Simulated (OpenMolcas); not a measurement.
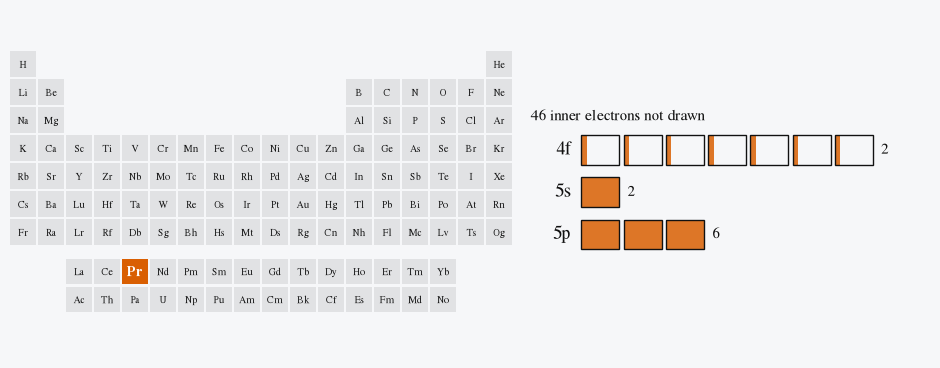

**Figure 1.** Left, the place of praseodymium in the periodic table; right, the outer shells of the leading configuration of the lowest level: a box for each of the 2l + 1 orbitals, shaded by the share of the shell that is filled, with the electron count at the right.

Multiconfigurational calculation for Pr³⁺

Pr³⁺, among 12 point charges of −0.5 e at 3.22 Å, cuboctahedron (Oh), whose field is part of the energies. Computed at this level: state-averaged CASSCF, active space 2 electrons in the shell 4f, basis ANO-RCC-VTZP, DKH2 scalar Hamiltonian, spin-orbit coupling by RASSI with atomic mean-field integrals (OpenMolcas).

## The input
```
&GATEWAY
Coord
1

Pr 0.0 0.0 0.0
Basis=ANO-RCC-VTZP
Group=XYZ
NoMove
AngMom=0.0 0.0 0.0
AMFI
XField
6 Angstrom 0
2.276884 2.276884 0.000000 -0.500000
2.276884 -2.276884 0.000000 -0.500000
0.000000 2.276884 2.276884 -0.500000
0.000000 2.276884 -2.276884 -0.500000
2.276884 0.000000 2.276884 -0.500000
2.276884 0.000000 -2.276884 -0.500000
&SEWARD
&RASSCF
FileOrb=start.orb
Symmetry=1
Spin=3
nActEl=2 0 0
Inactive=15 12
Ras2=0 7
CIRoot=21 21 1
SDav=21
CIMx=300
Iter=120 100
PrWF=0.3
OrbListing=Nothing
MaxOrb=0
>>> COPY $Project.JobIph JOB001
&RASSCF
FileOrb=start.orb
Symmetry=1
Spin=1
nActEl=2 0 0
Inactive=15 12
Ras2=0 7
CIRoot=28 28 1
SDav=28
CIMx=300
Iter=120 100
PrWF=0.3
OrbListing=Nothing
MaxOrb=0
CIOnly
>>> COPY $Project.JobIph JOB002
&RASSI
NrOfJobIphs=2 21 27
1 2 3 4 5 6 7 8 9 10 11 12 13 14 15 16 17 18 19 20 21
1 2 3 4 5 6 7 8 9 10 11 12 13 14 15 16 17 18 19 20 21 22 23 24 25 26 27
IphNames
JOB001
JOB002
EJob
SpinOrbit
DIPRint=1.0
SOCoupling=1000.0
Subsets=2
Property=9
'ANGMOM' 1 'ANGMOM' 2 'ANGMOM' 3 'MLTPL  1' 1 'MLTPL  1' 2 'MLTPL  1' 3
'AMFI' 1 'AMFI' 2 'AMFI' 3
SOProperty=3
'ANGMOM' 1 'ANGMOM' 2 'ANGMOM' 3
```

The file start.orb holds starting orbitals from an earlier step. A driver script formed the levels outside the program, from RASSI's spin-orbit matrix and the active-space energies, averaged over the components of each term or state.

Hardware: 1 CPU thread, shared host.

Launched with:
```bash
OMP_NUM_THREADS=1 MOLCAS_MEM=2252 MOLCAS_PROJECT=a pymolcas a.inp > a.log  # once for each step of the input, in one work folder
```

## Log (extracts)
```
--- SEWARD ---
Basis set label: PR.ANO-RCC...8S7P5D3F2G1H.

      Electronic valence basis set:
      ------------------
      Associated Effective Charge  59.000000 au
      Associated Actual Charge     59.000000 au
      Nuclear Model: Point charge

      Shell  nPrim  nBasis  Cartesian Spherical Contaminant
         s      25       8        X
         p      22       7        X
         d      15       5                 X
         f      11       3                 X
         g       4       2                 X
         h       2       1                 X
                  Relativistic Douglas-Kroll-Hess integrals:
                    - DKH order of Hamiltonian: 2
                    - DKH order of Properties : 0
                  Atomic mean-field integrals
--- RASSCF ---
Wave function specifications:
      -----------------------------

      Number of closed shell electrons          54
      Number of electrons in active shells       2
      Max number of holes in RAS1 space          0
      Max nr of electrons in RAS3 space          0
      Number of inactive orbitals               27
      Number of active orbitals                  7
      Number of secondary orbitals              70
      Spin quantum number                      1.0
      State symmetry                             1
Orbital specifications:
      -----------------------

      Symmetry species                           1   2
                                                ag  au
      Frozen orbitals                            0   0
      Inactive orbitals                         15  12
      Active orbitals                            0   7
      RAS1 orbitals                              0   0
      RAS2 orbitals                              0   7
      RAS3 orbitals                              0   0
      Secondary orbitals                        36  34
      Deleted orbitals                           0   0
      Number of basis functions                 51  53
      Number of CSFs                            21
      Number of root(s) required                21
      Iter CI   SX   CI       RASSCF       Energy    max ROT     max BLB   max BLB  Level Ln srch  Step   QN
          iter iter root      energy       change     param      element    value   shift minimum  type update
 Nr of preliminary CI iterations:   1
      Total energies have been shifted. Add                -9000.00 au
        1   1   11    0  -231.35936427    0.00E+00  -8.37E-02   11  24 2 -1.74E-01*  0.21   0.00    SX    NO
        2   1   11    0  -231.40813319   -4.88E-02* -4.41E-02   14  28 1  6.53E-02*  0.43   0.00    SX    NO
        3   1   10    0  -231.41540499   -7.27E-03* -1.53E-02   13  27 1 -2.26E-02*  0.35   0.00    SX    NO
        4   1   10    0  -231.41641118   -1.01E-03* -7.39E-03   14  28 1  1.00E-02*  0.38   0.00    SX    NO
        5   1    9    0  -231.41658735   -1.76E-04* -1.96E-03   10  24 1 -4.04E-03*  0.37   0.72    QN   YES
        6   1    7    0  -231.41662222   -3.49E-05*  1.17E-04   12  22 2  4.13E-04*  0.37   1.02    QN   YES
        7   1    6    0  -231.41662245   -2.34E-07* -4.73E-05   12  22 2  1.15E-04*  0.37   1.37    QN   YES
        8   1    5    0  -231.41662247   -2.13E-08*  1.66E-05   15  16 1 -3.15E-06   0.37   0.99    QN   YES
        9   1    4    0  -231.41662247   -1.22E-10  -5.39E-06   12  16 2 -1.49E-06   0.37   0.68    QN   YES
      Convergence after  9 iterations
       10   1    4    0  -231.41662247   -6.18E-11  -5.39E-06   12  16 2 -9.83E-07   0.37   0.68    QN   YES
      Natural orbitals and occupation numbers for root  1
      sym 2:   0.000000   0.078919   0.078919   0.269867   0.651215   0.269867   0.651215
      Natural orbitals and occupation numbers for root  2
      sym 2:   0.651111   0.078741   0.270148   0.651111   0.000000   0.078741   0.270148
      Natural orbitals and occupation numbers for root  3
      sym 2:   0.267719   0.080299   0.651982  -0.000000   0.651982   0.267719   0.080299
::    RASSCF root number  1 Total energy:  -9231.44391987
::    RASSCF root number  2 Total energy:  -9231.44391987
::    RASSCF root number  3 Total energy:  -9231.44391987
::    RASSCF root number  4 Total energy:  -9231.44388961
::    RASSCF root number  5 Total energy:  -9231.44388961
::    RASSCF root number  6 Total energy:  -9231.44387494
::    RASSCF root number  7 Total energy:  -9231.44387494
::    RASSCF root number  8 Total energy:  -9231.44387494
::    RASSCF root number  9 Total energy:  -9231.44378010
::    RASSCF root number 10 Total energy:  -9231.44378010
::    RASSCF root number 11 Total energy:  -9231.44378010
::    RASSCF root number 12 Total energy:  -9231.41666525
::    RASSCF root number 13 Total energy:  -9231.41664392
::    RASSCF root number 14 Total energy:  -9231.41664392
::    RASSCF root number 15 Total energy:  -9231.41664392
::    RASSCF root number 16 Total energy:  -9231.41658641
::    RASSCF root number 17 Total energy:  -9231.41658641
::    RASSCF root number 18 Total energy:  -9231.41658641
::    RASSCF root number 19 Total energy:  -9231.31673726
::    RASSCF root number 20 Total energy:  -9231.31673726
::    RASSCF root number 21 Total energy:  -9231.31673726
--- RASSCF ---
Wave function specifications:
      -----------------------------

      Number of closed shell electrons          54
      Number of electrons in active shells       2
      Max number of holes in RAS1 space          0
      Max nr of electrons in RAS3 space          0
      Number of inactive orbitals               27
      Number of active orbitals                  7
      Number of secondary orbitals              70
      Spin quantum number                      0.0
      State symmetry                             1
Orbital specifications:
      -----------------------

      Symmetry species                           1   2
                                                ag  au
      Frozen orbitals                            0   0
      Inactive orbitals                         15  12
      Active orbitals                            0   7
      RAS1 orbitals                              0   0
      RAS2 orbitals                              0   7
      RAS3 orbitals                              0   0
      Secondary orbitals                        36  34
      Deleted orbitals                           0   0
      Number of basis functions                 51  53
      Number of CSFs                            28
      Number of root(s) required                28
      Iter CI   SX   CI       RASSCF       Energy    max ROT     max BLB   max BLB  Level Ln srch  Step   QN
          iter iter root      energy       change     param      element    value   shift minimum  type update
 Nr of preliminary CI iterations:   1
        1   1    0    0 -9231.35257048    0.00E+00   0.00E+00   14  30 2 -4.45E-03*  0.00   0.00    SX    NO
      Natural orbitals and occupation numbers for root  1
      sym 2:   0.137069   0.025260   0.001439   0.010473   0.825405   0.267503   0.732851
      Natural orbitals and occupation numbers for root  2
      sym 2:   0.143863   0.013534   0.820315   0.000785   0.751282   0.243482   0.026739
      Natural orbitals and occupation numbers for root  3
      sym 2:   0.809486   0.023730   0.030199   0.787672   0.191351   0.000075   0.157487
::    RASSCF root number  1 Total energy:  -9231.41291867
::    RASSCF root number  2 Total energy:  -9231.41291867
::    RASSCF root number  3 Total energy:  -9231.41291867
::    RASSCF root number  4 Total energy:  -9231.41284508
::    RASSCF root number  5 Total energy:  -9231.41280573
::    RASSCF root number  6 Total energy:  -9231.41280573
::    RASSCF root number  7 Total energy:  -9231.41280573
::    RASSCF root number  8 Total energy:  -9231.41277794
::    RASSCF root number  9 Total energy:  -9231.41277794
::    RASSCF root number 10 Total energy:  -9231.34790262
::    RASSCF root number 11 Total energy:  -9231.34790262
::    RASSCF root number 12 Total energy:  -9231.34778363
::    RASSCF root number 13 Total energy:  -9231.34778363
::    RASSCF root number 14 Total energy:  -9231.34778363
::    RASSCF root number 15 Total energy:  -9231.32753110
::    RASSCF root number 16 Total energy:  -9231.32753110
::    RASSCF root number 17 Total energy:  -9231.32752018
::    RASSCF root number 18 Total energy:  -9231.32752018
::    RASSCF root number 19 Total energy:  -9231.32752018
::    RASSCF root number 20 Total energy:  -9231.32747550
::    RASSCF root number 21 Total energy:  -9231.32740792
::    RASSCF root number 22 Total energy:  -9231.32740792
::    RASSCF root number 23 Total energy:  -9231.32740792
::    RASSCF root number 24 Total energy:  -9231.32738199
::    RASSCF root number 25 Total energy:  -9231.32738199
::    RASSCF root number 26 Total energy:  -9231.32738199
::    RASSCF root number 27 Total energy:  -9231.32736076
::    RASSCF root number 28 Total energy:  -9231.16041434
--- RASSI ---
SPIN-FREE ENERGIES:
  (Shifted by EMIN (a.u.) =      -9231.4439198665)

 SF State       Relative EMIN(au)   Rel lowest level(eV)    D:o, cm**(-1)      L_eff

     1             0.0000000000        0.0000000000              0.0000         5.0
     2             0.0000000000        0.0000000000              0.0000         5.0
     3             0.0000000000        0.0000000000              0.0000         5.0
     4             0.0000302562        0.0008233128              6.6405         5.0
     5             0.0000302562        0.0008233128              6.6405         5.0
     6             0.0000449290        0.0012225814              9.8608         5.0
     7             0.0000449290        0.0012225814              9.8608         5.0
     8             0.0000449290        0.0012225814              9.8608         5.0
     9             0.0001397659        0.0038032241             30.6751         5.0
    10             0.0001397659        0.0038032241             30.6751         5.0
    11             0.0001397659        0.0038032241             30.6751         5.0
    12             0.0272546190        0.7416359640           5981.6975         3.0
    13             0.0272759515        0.7422164515           5986.3794         3.0
    14             0.0272759515        0.7422164515           5986.3794         3.0
    15             0.0272759515        0.7422164515           5986.3794         3.0
    16             0.0273334597        0.7437813292           5999.0010         3.0
    17             0.0273334597        0.7437813292           5999.0010         3.0
    18             0.0273334597        0.7437813292           5999.0010         3.0
    22             0.0310011964        0.8435855295           6803.9762         4.0
    23             0.0310011964        0.8435855295           6803.9762         4.0
    24             0.0310011964        0.8435855295           6803.9762         4.0
    25             0.0310747843        0.8455879586           6820.1268         4.0
    26             0.0311141388        0.8466588475           6828.7641         4.0
    27             0.0311141388        0.8466588475           6828.7641         4.0
    28             0.0311141388        0.8466588475           6828.7641         4.0
    29             0.0311419271        0.8474150079           6834.8630         4.0
    30             0.0311419271        0.8474150079           6834.8630         4.0
    31             0.0960172481        2.6127624237          21073.3501         2.0
    32             0.0960172481        2.6127624237          21073.3501         2.0
    33             0.0961362327        2.6160001603          21099.4642         2.0
    34             0.0961362327        2.6160001603          21099.4642         2.0
    35             0.0961362327        2.6160001603          21099.4642         2.0
    36             0.1163887703        3.1670997845          25544.3825         6.0
    37             0.1163887703        3.1670997845          25544.3825         6.0
    38             0.1163996889        3.1673968934          25546.7788         6.0
    39             0.1163996889        3.1673968934          25546.7788         6.0
    40             0.1163996889        3.1673968934          25546.7788         6.0
    41             0.1164443616        3.1686124987          25556.5833         6.0
    42             0.1165119507        3.1704516929          25571.4174         6.0
    43             0.1165119507        3.1704516929          25571.4174         6.0
Eigenvalues of complex Hamiltonian:
   -----------------------------------
  (Shifted by EMIN (a.u.) =      -9231.4439198665)

 SO State       Relative EMIN(au)   Rel lowest level(eV)    D:o, cm**(-1)     J-value

     1            -0.0122377557        0.0000000000              0.0000         3.0
     2            -0.0122377557        0.0000000000              0.0000         3.4
     3            -0.0122377557        0.0000000000              0.0000         3.1
     4            -0.0122100950        0.0007526843              6.0708         2.8
     5            -0.0122100950        0.0007526842              6.0708         3.5
     6            -0.0121709600        0.0018176030             14.6600         3.7
     7            -0.0121709600        0.0018176031             14.6600         3.8
     8            -0.0121709600        0.0018176031             14.6600         1.7
     9            -0.0121158510        0.0033171960             26.7550         3.2
    10            -0.0018394820        0.2829514419           2282.1573         4.2
    11            -0.0018394820        0.2829514419           2282.1573         3.9
    12            -0.0018394820        0.2829514420           2282.1573         3.9
    13            -0.0018264046        0.2833072942           2285.0274         4.5
    14            -0.0018264047        0.2833072941           2285.0274         3.4
    15            -0.0017974319        0.2840956834           2291.3862         3.7
    16            -0.0017974319        0.2840956834           2291.3862         4.6
    17            -0.0017974319        0.2840956835           2291.3862         3.7
    18            -0.0017592079        0.2851358117           2299.7754         3.7
    19            -0.0017592079        0.2851358117           2299.7754         4.5
    20            -0.0017592079        0.2851358118           2299.7754         3.7
    21             0.0091045745        0.5807543901           4684.1001         4.8
    22             0.0091188942        0.5811440484           4687.2429         4.9
    23             0.0091188942        0.5811440484           4687.2429         4.9
    24             0.0091188942        0.5811440483           4687.2429         4.7
    25             0.0091334834        0.5815410421           4690.4448         4.9
    26             0.0091334834        0.5815410420           4690.4448         4.8
    27             0.0091334834        0.5815410420           4690.4448         4.7
    28             0.0091494419        0.5819752935           4693.9473         4.8
    29             0.0092130900        0.5837072461           4707.9164         5.1
    30             0.0092130900        0.5837072462           4707.9164         5.2
    31             0.0092130900        0.5837072461           4707.9164         4.0
    32             0.0092185184        0.5838549614           4709.1078         4.6
    33             0.0092185184        0.5838549614           4709.1078         5.0
    34             0.0187685656        0.8437249849           6805.1009         1.8
    35             0.0187685656        0.8437249850           6805.1009         1.8
    36             0.0187685656        0.8437249849           6805.1009         1.0
    37             0.0187912676        0.8443427374           6810.0834         1.9
    38             0.0187912676        0.8443427374           6810.0834         1.1
    39             0.0254149081        1.0245811766           8263.8045         2.8
    40             0.0254149081        1.0245811766           8263.8045         2.8
    41             0.0254149081        1.0245811766           8263.8045         3.1
Weights of the five most important spin-orbit-free states for each spin-orbit state.

 SO State  Total energy (au)           Spin-free states, spin, and weights
 -------------------------------------------------------------------------------------------------------
    1        -0.012238       3 1.0  0.2813    5 1.0  0.2719    2 1.0  0.2431    4 1.0  0.0990    1 1.0  0.0537
    2        -0.012238       1 1.0  0.2648    2 1.0  0.2535    4 1.0  0.2063    5 1.0  0.1646    3 1.0  0.0598
    3        -0.012238       1 1.0  0.2596    4 1.0  0.2511    3 1.0  0.2370    5 1.0  0.1198    2 1.0  0.0815
    4        -0.012210       8 1.0  0.2847    3 1.0  0.2213    7 1.0  0.1366    6 1.0  0.1353    2 1.0  0.0599
    5        -0.012210       6 1.0  0.2358    7 1.0  0.2345    1 1.0  0.1702    2 1.0  0.1619    8 1.0  0.0864
    6        -0.012171       7 1.0  0.2182   10 1.0  0.1926    6 1.0  0.1814   11 1.0  0.1369    4 1.0  0.1333
    7        -0.012171       8 1.0  0.1943   10 1.0  0.1913    9 1.0  0.1373    7 1.0  0.1295    5 1.0  0.1209
    8        -0.012171       8 1.0  0.2052    9 1.0  0.1921   11 1.0  0.1917    6 1.0  0.1425    5 1.0  0.0928
    9        -0.012116      11 1.0  0.3246   10 1.0  0.3246    9 1.0  0.3246   25 0.0  0.0254   16 1.0  0.0002
   10        -0.001839       5 1.0  0.2507    3 1.0  0.1970    4 1.0  0.1923    1 1.0  0.1593    2 1.0  0.0614
   11        -0.001839       4 1.0  0.2720    2 1.0  0.2010    5 1.0  0.1710    1 1.0  0.1122    3 1.0  0.1045
   12        -0.001839       5 1.0  0.2428    4 1.0  0.2002    2 1.0  0.1554    1 1.0  0.1462    3 1.0  0.1162
```

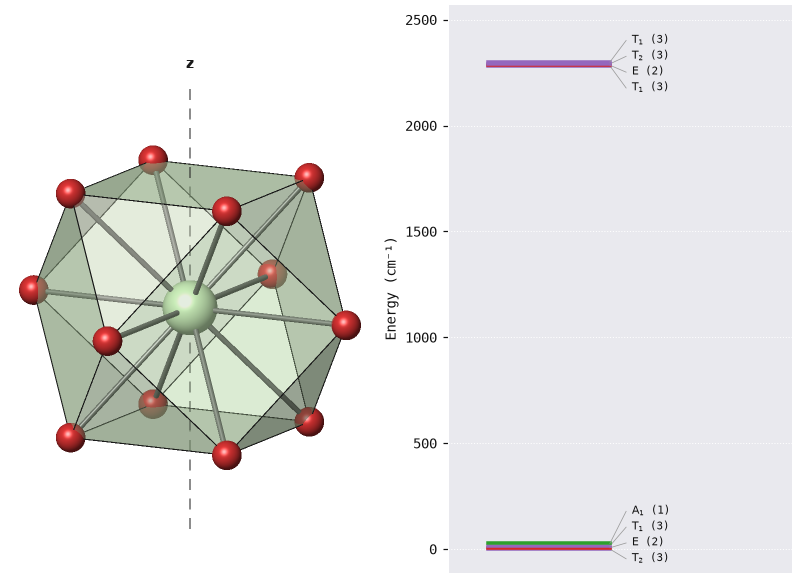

**Figure 2.** Pr³⁺ (4f²) among 12 point charges of −0.5 e at 3.22 Å, arranged as: cuboctahedron (Oh), with its levels. Labels give the representation in O, Td, D4 or D3 as the site allows (double group for half-integer spin) where it could be assigned and, in brackets, the degeneracy; spin-free states, where drawn, share the zero of the spin-orbit levels. The ground level is T₂, 3-fold degenerate, 97 % from states of spin multiplicity 3 (of the 28 states of multiplicity 1, 27 enter the spin-orbit step), effective J = 4.00, with |mJ| = 3 the largest share (58 %). The next level lies at 6.1 cm⁻¹ (E). The lowest J multiplet spreads over 27 cm⁻¹.

## Summary

- outcome: converged
- energy of the lowest spin-free term: −9231.44392 hartree
- energy of the lowest spin-orbit level: −9231.45616 hartree
- largest spread among components of a term: 0.0 cm⁻¹
- wall time: 7.9 s

## Notes

Without dynamic correlation the splittings between terms come out too large, often by 20 to 50 %. To bear in mind: point charges have no covalency.
